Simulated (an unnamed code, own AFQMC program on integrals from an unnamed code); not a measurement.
**GaB2H (singlet): AFQMC on the coupled-cluster ladder at scale of all distances = 1.781, cc-pVDZ**

Aim: compute GaB2H (singlet) with auxiliary-field quantum Monte Carlo on the same integrals as coupled cluster, and set the energies side by side.

Program: unnamed code, Gaussian basis, and an in-house AFQMC program on its integrals; all values are calculated. Level of theory: cc-pVDZ, frozen cores. These are calculated values, not measurements.

To be run: PBE (unrestricted); r2SCAN (unrestricted); PBE0 (unrestricted); B3LYP (unrestricted); wB97M-V (unrestricted); B2PLYP (unrestricted); CCSD(T) on RHF; CCSDT(Q) on RHF; Phaseless AFQMC, CISD trial on RHF; UHF; CCSD(T) on UHF; CCSDT(Q) on UHF; Phaseless AFQMC, CISD trial on UHF.

15 further runs of the same task are left out: 4 that didn't finish, 11 set aside as unsound or not needed. Runs told in other sessions of the task aren't counted.

## (1) What is computed

The geometry derives from a PBE0/def2-TZVP stationary point (not a proven minimum). All distances are scaled together. No spin-orbit coupling is included. The filled d shell of Ga may be among the frozen orbitals whatever the setting's name suggests.

4 atoms, charge 0, spin multiplicity 1.

Atoms are counted from 1 here; the program's logs count them from 0.

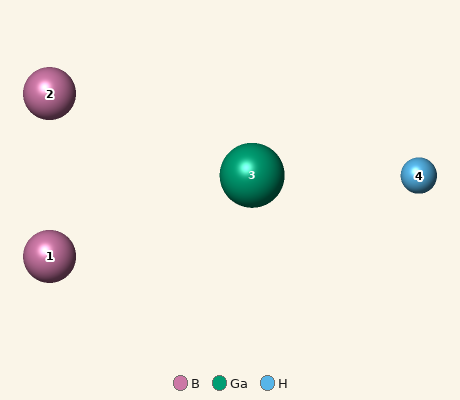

The geometry (boron pink, gallium teal, hydrogen blue); atoms are numbered from 1 in the order of the file.

## (2) PBE (unrestricted)

in.yaml reads:

```yaml
crystal:
  periodic: [false, false, false]
  atoms:
    - {symbol: B, position_ang: [0.000000, -1.352182, 2.598029]}
    - {symbol: B, position_ang: [0.000000, 1.352182, 2.598029]}
    - {symbol: Ga, position_ang: [0.000000, 0.000000, -0.754885]}
    - {symbol: H, position_ang: [0.000000, 0.000000, -3.513818]}
basis:
  gaussian: {orbitals: cc-pVDZ}
magnetization: {spin_polarized: true, initial_magnetization: 0}
hamiltonian: {xc: {name: PBE}}
output: {orbitals: {seedname: orbitals}}
```

Launch:

```console
$ dft run in.yaml --threads 1 --pin off --events-out ev --progress --plain --max-ram 1382MiB
```

Standard output:

```text
Functional definition: PBE
  name "PBE"
  cite "Perdew, Burke & Ernzerhof, Phys. Rev. Lett. 77, 3865 (1996) doi:10.1103/PhysRevLett.77.3865"
  parent pbe
  parameter kappa = 0.804
  parameter beta = 0.06672455060314922
  exchange = pbe_x(kappa = kappa, mu = beta*pi^2/3)
  correlation = pbe_c(beta = beta)
744 factors; their error is unknown
mean field evaluation 1: about -53720.6317 eV, gradient 1.3e1 eV
mean field evaluation 2: about -53709.8566 eV, gradient 2.0e1 eV
mean field evaluation 4: about -53720.1336 eV, gradient 1.1e1 eV
mean field evaluation 8: about -53723.3113 eV, gradient 7.2e-1 eV
mean field evaluation 16: about -53723.2944 eV, gradient 1.3e-2 eV
mean field evaluation 32: about -53723.7036 eV, gradient 2.0e-2 eV
mean field evaluation 64: about -53723.7018 eV, gradient 5.4e-2 eV
mean field evaluation 96: about -53722.6554 eV, gradient 5.0e-5 eV
mean field evaluation 128: about -53723.5767 eV, gradient 8.3e-2 eV
mean field evaluation 160: about -53723.1486 eV, gradient 3.0e0 eV
mean field evaluation 192: about -53723.6000 eV, gradient 2.6e-1 eV
mean field evaluation 224: about -53723.5516 eV, gradient 2.4e0 eV
mean field evaluation 256: about -53721.3365 eV, gradient 9.8e0 eV
mean field evaluation 288: about -53722.4646 eV, gradient 3.4e0 eV
mean field evaluation 320: about -53723.5520 eV, gradient 8.8e-1 eV
mean field -53723.70418580 eV, -1974.3097135936 hartree, gradient 2.0e-6 eV, S^2 1.058044; 26 other end points of the search recorded, 0 dependent functions left out
reference -53723.70422469 eV, -1974.3097150228 hartree; 21, 21 occupied and 39, 39 virtual orbitals, 744 factors
Total energy: -53723.70422469 eV, -1974.3097150228 hartree
```

Run time: 19 s. Hardware: 1 thread of AMD EPYC 9R45 (Zen 5), shared host.

From the report: ⟨S²⟩ of the determinant 1.058 (pure singlet: 0.00). The determinant of PBE (⟨S²⟩ 1.06) is far from a pure spin state, so its energy mixes those of several spin states; that is harmless only where they are near-degenerate.

## (3) r2SCAN (unrestricted)

Edit in.yaml of step 2 so:

```diff
@@ -10,3 +10,2 @@
 magnetization: {spin_polarized: true, initial_magnetization: 0}
-hamiltonian: {xc: {name: PBE}}
-output: {orbitals: {seedname: orbitals}}
+hamiltonian: {xc: {name: r2SCAN}}
```

Same command.

Standard output (excerpt; [...] marks lines left out):

```text
Functional definition: r2SCAN
  name "r2SCAN"
  cite "Furness, Kaplan, Ning, Perdew & Sun, J. Phys. Chem. Lett. 11, 8208 (2020) doi:10.1021/acs.jpclett.0c02405"
  cite "Furness, Kaplan, Ning, Perdew & Sun, J. Phys. Chem. Lett. 11, 9248 (2020) doi:10.1021/acs.jpclett.0c03077"
  parent r2scan
[...]
744 factors; their error is unknown
[...]
mean field -53732.20796277 eV, -1974.6222216332 hartree, gradient 8.4e-6 eV, S^2 1.461632; 25 other end points of the search recorded, 0 dependent functions left out
reference -53732.20797773 eV, -1974.6222221831 hartree; 21, 21 occupied and 39, 39 virtual orbitals, 744 factors
Total energy: -53732.20797773 eV, -1974.6222221831 hartree
```

Wall time 39 s (1 thread of AMD EPYC 9R45 (Zen 5), shared host).

From the report: ⟨S²⟩ of the determinant 1.462 (pure singlet: 0.00). The determinant of r2SCAN (⟨S²⟩ 1.46) is far from a pure spin state, so its energy mixes those of several spin states; that is harmless only where they are near-degenerate.

## (4) PBE0 (unrestricted)

Edit in.yaml of step 3 so:

```diff
@@ -10,2 +10,3 @@
 magnetization: {spin_polarized: true, initial_magnetization: 0}
-hamiltonian: {xc: {name: r2SCAN}}
+hamiltonian: {xc: {name: PBE0}}
+output: {orbitals: {seedname: orbitals}}
```

Same command.

Standard output (excerpt; [...] marks lines left out):

```text
Functional definition: PBE0
  name "PBE0"
  cite "Adamo & Barone, J. Chem. Phys. 110, 6158 (1999) doi:10.1063/1.478522"
  cite "Perdew, Burke & Ernzerhof, Phys. Rev. Lett. 77, 3865 (1996) doi:10.1103/PhysRevLett.77.3865"
  parent pbe
[...]
632 factors; integrals over basis functions are off by at most 1.0e-3 eV
[...]
mean field -53724.56126954 eV, -1974.3412108401 hartree, gradient 6.4e-6 eV, S^2 1.253269; 24 other end points of the search recorded, 0 dependent functions left out
reference -53724.56129915 eV, -1974.3412119282 hartree; 21, 21 occupied and 39, 39 virtual orbitals, 632 factors
Total energy: -53724.56129915 eV, -1974.3412119282 hartree
```

Run time: 21 s. Hardware: 1 thread of AMD EPYC 9R45 (Zen 5), shared host.

From the report: ⟨S²⟩ of the determinant 1.253 (pure singlet: 0.00). The determinant of PBE0 (⟨S²⟩ 1.25) is far from a pure spin state, so its energy mixes those of several spin states; that is harmless only where they are near-degenerate.

## (5) B3LYP (unrestricted)

Edit in.yaml of step 4 so:

```diff
@@ -10,3 +10,2 @@
 magnetization: {spin_polarized: true, initial_magnetization: 0}
-hamiltonian: {xc: {name: PBE0}}
-output: {orbitals: {seedname: orbitals}}
+hamiltonian: {xc: {name: B3LYP}}
```

The command is unchanged.

Standard output (excerpt; [...] marks lines left out):

```text
Functional definition: B3LYP
  name "B3LYP"
  cite "Stephens, Devlin, Chabalowski & Frisch, J. Phys. Chem. 98, 11623 (1994) doi:10.1021/j100096a001"
  cite "Becke, Phys. Rev. A 38, 3098 (1988) doi:10.1103/PhysRevA.38.3098"
  cite "Lee, Yang & Parr, Phys. Rev. B 37, 785 (1988) doi:10.1103/PhysRevB.37.785"
  cite "Vosko, Wilk & Nusair, Can. J. Phys. 58, 1200 (1980) doi:10.1139/p80-159"
[...]
632 factors; integrals over basis functions are off by at most 1.0e-3 eV
[...]
mean field -53735.49929450 eV, -1974.7431758431 hartree, gradient 6.6e-6 eV, S^2 1.138754; 25 other end points of the search recorded, 0 dependent functions left out
reference -53735.49954865 eV, -1974.7431851832 hartree; 21, 21 occupied and 39, 39 virtual orbitals, 632 factors
Total energy: -53735.49954865 eV, -1974.7431851832 hartree
```

Wall time 16 s (1 thread of AMD EPYC 9R45 (Zen 5), shared host).

From the report: ⟨S²⟩ of the determinant 1.139 (pure singlet: 0.00). The determinant of B3LYP (⟨S²⟩ 1.14) is far from a pure spin state, so its energy mixes those of several spin states; that is harmless only where they are near-degenerate.

## (6) wB97M-V (unrestricted)

Edit in.yaml of step 5 so:

```diff
@@ -10,2 +10,3 @@
 magnetization: {spin_polarized: true, initial_magnetization: 0}
-hamiltonian: {xc: {name: B3LYP}}
+hamiltonian: {xc: {name: wB97M-V}}
+output: {orbitals: {seedname: orbitals}}
```

The command is unchanged.

Standard output (excerpt; [...] marks lines left out):

```text
Functional definition: wB97M-V
  name "wB97M-V"
  cite "Mardirossian & Head-Gordon, J. Chem. Phys. 144, 214110 (2016) doi:10.1063/1.4952647"
  cite "Becke, J. Chem. Phys. 107, 8554 (1997) doi:10.1063/1.475007"
  cite "Vydrov & Van Voorhis, J. Chem. Phys. 133, 244103 (2010) doi:10.1063/1.3521275"
  # Of w^i u^j: cxij and so on, Table III.
[...]
  gx(w, u) = 1 - cx + cx01*u + cx10*w
  gss(w, u) = css00 + css04*u^4 + css10*w + css20*w^2 + css43*w^4*u^3
  gos(w, u) = cos00 + cos10*w + (cos20 + cos21*u)*w^2 + (cos60 + cos61*u)*w^6
[...]
      + integral(e_c_pw_mod_opposite_spin*gos(b97_w_opposite, b97_u_opposite)) + vv10(b, c)
632 factors; integrals over basis functions are off by at most 1.0e-3 eV
194 factors; integrals over basis functions are off by at most 1.9e-5 eV
[...]
mean field -53729.79319740 eV, -1974.5334806426 hartree, gradient 7.1e-6 eV, S^2 0.471259; 9 other end points of the search recorded, 0 dependent functions left out
reference -53729.79324334 eV, -1974.5334823308 hartree; 21, 21 occupied and 39, 39 virtual orbitals, 632 factors
Total energy: -53729.79324334 eV, -1974.5334823308 hartree
```

Wall time 20 s (1 thread of AMD EPYC 9R45 (Zen 5), shared host); peak memory 0.28 GiB.

From the report: ⟨S²⟩ of the determinant 0.471 (pure singlet: 0.00).

## (7) B2PLYP (unrestricted)

Edit in.yaml of step 6 so:

```diff
@@ -10,3 +10,3 @@
 magnetization: {spin_polarized: true, initial_magnetization: 0}
-hamiltonian: {xc: {name: wB97M-V}}
-output: {orbitals: {seedname: orbitals}}
+hamiltonian: {xc: {name: B2PLYP}}
+correlation: {electrons: outside_noble_gas}
```

The command is unchanged.

Standard output (excerpt; [...] marks lines left out):

```text
Functional definition: B2PLYP
  name "B2PLYP"
  cite "Grimme, J. Chem. Phys. 124, 034108 (2006) doi:10.1063/1.2148954"
  cite "Becke, Phys. Rev. A 38, 3098 (1988) doi:10.1103/PhysRevA.38.3098"
  cite "Lee, Yang & Parr, Phys. Rev. B 37, 785 (1988) doi:10.1103/PhysRevB.37.785"
[...]
632 factors; integrals over basis functions are off by at most 1.0e-3 eV
[...]
mean field -53719.08411907 eV, -1974.1399292730 hartree, gradient 4.2e-6 eV, S^2 1.406373; 17 other end points of the search recorded, 0 dependent functions left out
16 core orbitals not correlated: weight in the atoms' cores, before any rotation towards them, 1.000 or more for the frozen orbitals, at most 0.000 for the correlated occupied ones
reference -53719.08428484 eV, -1974.1399353648 hartree; 5, 5 occupied and 39, 39 virtual orbitals, 632 factors
second order -5.10589795 eV of doubles, -0.00000000 eV of singles
Total energy: -53720.46287729 eV, -1974.1905977028 hartree
```

It took 15 s on 1 thread of AMD EPYC 9R45 (Zen 5), shared host.

From the report: ⟨S²⟩ of the determinant 1.406 (pure singlet: 0.00). The determinant of B2PLYP (⟨S²⟩ 1.41) is far from a pure spin state, so its energy mixes those of several spin states; that is harmless only where they are near-degenerate.

## (8) CCSD(T) on RHF

Edit in.yaml of step 7 so:

```diff
@@ -9,4 +9,3 @@
   gaussian: {orbitals: cc-pVDZ}
-magnetization: {spin_polarized: true, initial_magnetization: 0}
-hamiltonian: {xc: {name: B2PLYP}}
-correlation: {electrons: outside_noble_gas}
+magnetization: {spin_polarized: false}
+correlation: {method: ccsd_t, electrons: outside_noble_gas, hamiltonian_folder: ham}
```

Same command.

Standard output (excerpt; [...] marks lines left out):

```text
Functional definition: HF
  name "HF"
  cite "Fock, Z. Phys. 61, 126 (1930) doi:10.1007/BF01340294"
  parent pbe
[...]
632 factors; integrals over basis functions are off by at most 1.0e-3 eV
[...]
mean field -53680.61269156 eV, -1972.7261303886 hartree, gradient 2.0e-6 eV, S^2 0.000000; 13 other end points of the search recorded, 0 dependent functions left out; unrestricted orbitals would lower it
[...]
determinant -53680.61269156 eV, -1972.7261303886 hartree, with singles and doubles -53687.37236680 eV, -1972.9745438719 hartree
determinant -53679.08046745 eV, -1972.6698221913 hartree, with singles and doubles -53686.72717620 eV, -1972.9508335546 hartree
determinant -53678.68109486 eV, -1972.6551455191 hartree, with singles and doubles -53686.30569355 eV, -1972.9353443530 hartree
[...]
determinant -53679.08046745 eV, -1972.6698221913 hartree, with singles and doubles -53686.72718226 eV, -1972.9508337775 hartree
determinant -53680.61269156 eV, -1972.7261303886 hartree, with singles and doubles -53687.37198212 eV, -1972.9745297351 hartree
determinant -53679.08046745 eV, -1972.6698221913 hartree, with singles and doubles -53686.70515415 eV, -1972.9500242592 hartree
[...]
unrestricted determinant -53681.87981533 eV, -1972.7726963285 hartree, S^2 1.8265
16 core orbitals not correlated: weight in the atoms' cores, before any rotation towards them, 1.000 or more for the frozen orbitals, at most 0.000 for the correlated occupied ones
reference -53680.61269156 eV, -1972.7261303886 hartree; 5, 5 occupied and 39, 39 virtual orbitals, 632 factors
second order -4.56445256 eV of doubles, -0.00000000 eV of singles
cycle   1  -6.75929505 eV  change   -4.5e-6 eV  update   5.8e-6
perturbative correction -0.28803809 eV, -0.0105852047 hartree
Total energy: -53687.66002470 eV, -1972.9851151049 hartree
```

It took 12 s on 1 thread of AMD EPYC 9R45 (Zen 5), shared host.

From the report: correlation -7.0473 eV; T1 0.043; largest double amplitude 0.22.

This run also writes the integrals to the folder ham.

## (9) CCSDT(Q) on RHF

Edit in.yaml of step 8 so:

```diff
@@ -10,2 +10,2 @@
 magnetization: {spin_polarized: false}
-correlation: {method: ccsd_t, electrons: outside_noble_gas, hamiltonian_folder: ham}
+correlation: {method: ccsdt_q, electrons: outside_noble_gas}
```

Same command.

Standard output (excerpt; [...] marks lines left out):

```text
Functional definition: HF
  name "HF"
  cite "Fock, Z. Phys. 61, 126 (1930) doi:10.1007/BF01340294"
  parent pbe
[...]
1165 factors; integrals over basis functions are off by at most 2.1e-7 eV
[...]
mean field -53680.61269005 eV, -1972.7261303334 hartree, gradient 2.8e-6 eV, S^2 0.000000; 13 other end points of the search recorded, 0 dependent functions left out; unrestricted orbitals would lower it
[...]
determinant -53680.61269005 eV, -1972.7261303334 hartree, with singles and doubles -53687.37238393 eV, -1972.9745445015 hartree
determinant -53679.08046021 eV, -1972.6698219252 hartree, with singles and doubles -53686.72719089 eV, -1972.9508340945 hartree
determinant -53678.68108650 eV, -1972.6551452119 hartree, with singles and doubles -53686.30570685 eV, -1972.9353448418 hartree
determinant -53676.98393264 eV, -1972.5927759579 hartree, with singles and doubles -53685.03378136 eV, -1972.8886024421 hartree
determinant -53670.96891009 eV, -1972.3717279563 hartree, with no singles and doubles
unrestricted determinant -53681.87983368 eV, -1972.7726970029 hartree, S^2 1.8265
16 core orbitals not correlated: weight in the atoms' cores, before any rotation towards them, 1.000 or more for the frozen orbitals, at most 0.000 for the correlated occupied ones
reference -53680.61269005 eV, -1972.7261303334 hartree; 5, 5 occupied and 39, 39 virtual orbitals, 1165 factors
second order -4.56451556 eV of doubles, -0.00000000 eV of singles
cycle   1  -5.75802344 eV  change    -1.2e0 eV  update   1.5e-1
[...]
cycle  47  -7.11591653 eV  change   -8.9e-8 eV  update   1.1e-6
perturbative correction -0.02261629 eV, -0.0008311333 hartree
Total energy: -53687.75122287 eV, -1972.9884665756 hartree
```

It took 23 s on 1 thread of AMD EPYC 9R45 (Zen 5), shared host; peak memory 0.29 GiB.

From the report: correlation -7.1385 eV; T1 0.048; largest double amplitude 0.25.

## (10) Phaseless AFQMC, CISD trial on RHF

It reads the integrals that the CCSD(T) run on this determinant wrote.

Launch:

```console
$ afqmc ham --method phaseless --trial cisd --walkers 60 --populations 1 --least-time 40 --time-step 0.005 --steps-per-block 50 --equilibration-blocks 40 --max-blocks 300 --target-error 0.00076 --factor-cut 1e-05 --seed 3496 --release-times 0.24,0.51,0.99,1.62,2.4 --release-step 0.03 --release-every 4 --taylor-order 6
```

Standard output:

```text
orbitals 44  electrons 5 5  factors 305 of 632
reference energy -1972.72613039 Eh
CCSD correlation -0.24839910 Eh in 23 cycles, weight of the determinant in the CISD state 0.7077
energy of the start -1972.974529 Eh
 block  time / (1/Eh)  mean weight  energy / Eh
     1     0.250  0.9996  -1972.967726
     2     0.500  1.0006  -1972.966495
     3     0.750  0.9990  -1972.966809
     4     1.000  1.0001  -1972.968481
     5     1.250  1.0003  -1972.970405
     6     1.500  0.9993  -1972.974514
     7     1.750  1.0003  -1972.972758
     8     2.000  0.9993  -1972.976395
     9     2.250  0.9990  -1972.978849
    10     2.500  0.9994  -1972.985761
    17     4.250  1.0004  -1972.984363
    25     6.250  1.0003  -1972.978055
    33     8.250  1.0011  -1972.978258
    41    10.250  1.0004  -1972.978911
    49    12.250  1.0008  -1972.982229
    57    14.250  1.0007  -1972.975264
    65    16.250  0.9980  -1972.971861
    73    18.250  1.0010  -1972.985362
    81    20.250  0.9990  -1972.981252
    89    22.250  0.9995  -1972.981400
    97    24.250  0.9999  -1972.985379
   105    26.250  0.9995  -1972.972847
   113    28.250  1.0007  -1972.985815
   121    30.250  1.0003  -1972.981301
   129    32.250  0.9991  -1972.995049
   137    34.250  1.0013  -1972.981879
   145    36.250  0.9989  -1972.972769
   153    38.250  1.0004  -1972.986659
   161    40.250  1.0029  -1972.990629
   169    42.250  0.9986  -1972.989278
   177    44.250  1.0001  -1972.969364
   185    46.250  0.9994  -1972.984142
   193    48.250  0.9980  -1972.998029
   201    50.250  1.0003  -1972.977142
   209    52.250  1.0005  -1972.986216
   217    54.250  1.0015  -1972.977485
   225    56.250  1.0032  -1972.974848
   233    58.250  0.9979  -1972.995478
   241    60.250  0.9990  -1972.979225
   249    62.250  0.9980  -1972.992976
   257    64.250  1.0008  -1972.992838
   265    66.250  0.9998  -1972.978008
   273    68.250  0.9999  -1972.982823
   281    70.250  1.0010  -1972.979958
   289    72.250  0.9990  -1972.972692
   297    74.250  0.9992  -1972.986738
   305    76.250  0.9999  -1972.997900
   313    78.250  0.9956  -1972.985976
   321    80.250  0.9975  -1972.990151
   329    82.250  1.0014  -1972.982598
   337    84.250  0.9984  -1972.984473
blocks merged  error / Eh  count
     1  0.000443  300
     2  0.000546  150
     4  0.000630  75
     8  0.000749  37
    16  0.000892  18
    32  0.001191  9
released: time / (1/Eh)  energy / Eh  error  mean overlap
  0.24  -1972.983465  0.001059  0.9939
  0.51  -1972.984050  0.001195  0.9840
  0.99  -1972.987187  0.001453  0.9780
  1.62  -1972.984175  0.001489  0.9897
  2.40  -1972.989022  0.002224  1.0079
energy -1972.982301 +/- 0.000892 Eh
```

Energy -53687.5835 ± 0.0243 eV. Caveats: constraint bias not in the error. The error still grows with block length (0.0204 to 0.0324 eV), so the bar may be too small.

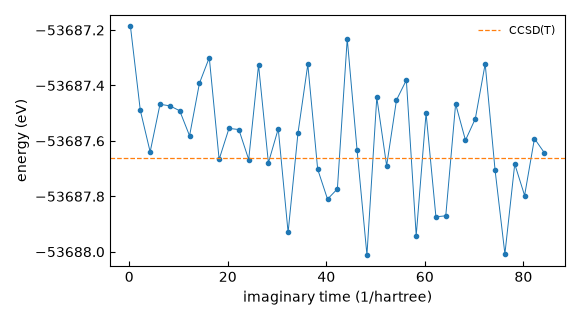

Block energies along the walk.

## (11) UHF

Edit in.yaml of step 9 so:

```diff
@@ -9,3 +9,4 @@
   gaussian: {orbitals: cc-pVDZ}
-magnetization: {spin_polarized: false}
-correlation: {method: ccsdt_q, electrons: outside_noble_gas}
+magnetization: {spin_polarized: true, initial_magnetization: 0}
+hamiltonian: {xc: hf}
+output: {orbitals: {seedname: orbitals}}
```

Launch:

```console
$ dft run in.yaml --threads 1 --pin off --events-out ev --progress --plain --max-ram 1382MiB
```

Standard output (excerpt; [...] marks lines left out):

```text
Functional definition: HF
  name "HF"
  cite "Fock, Z. Phys. 61, 126 (1930) doi:10.1007/BF01340294"
  parent pbe
[...]
632 factors; integrals over basis functions are off by at most 1.0e-3 eV
[...]
mean field -53681.87981534 eV, -1972.7726963286 hartree, gradient 4.4e-6 eV, S^2 1.826508; 16 other end points of the search recorded, 0 dependent functions left out
reference -53681.87981534 eV, -1972.7726963286 hartree; 21, 21 occupied and 39, 39 virtual orbitals, 632 factors
Total energy: -53681.87981534 eV, -1972.7726963286 hartree
```

Run time: 9.5 s. Hardware: 1 thread of AMD EPYC 9R45 (Zen 5), shared host.

From the report: ⟨S²⟩ of the determinant 1.827 (pure singlet: 0.00). The determinant of HF (⟨S²⟩ 1.83) is far from a pure spin state, so its energy mixes those of several spin states; that is harmless only where they are near-degenerate.

[end of part 1 of 2]
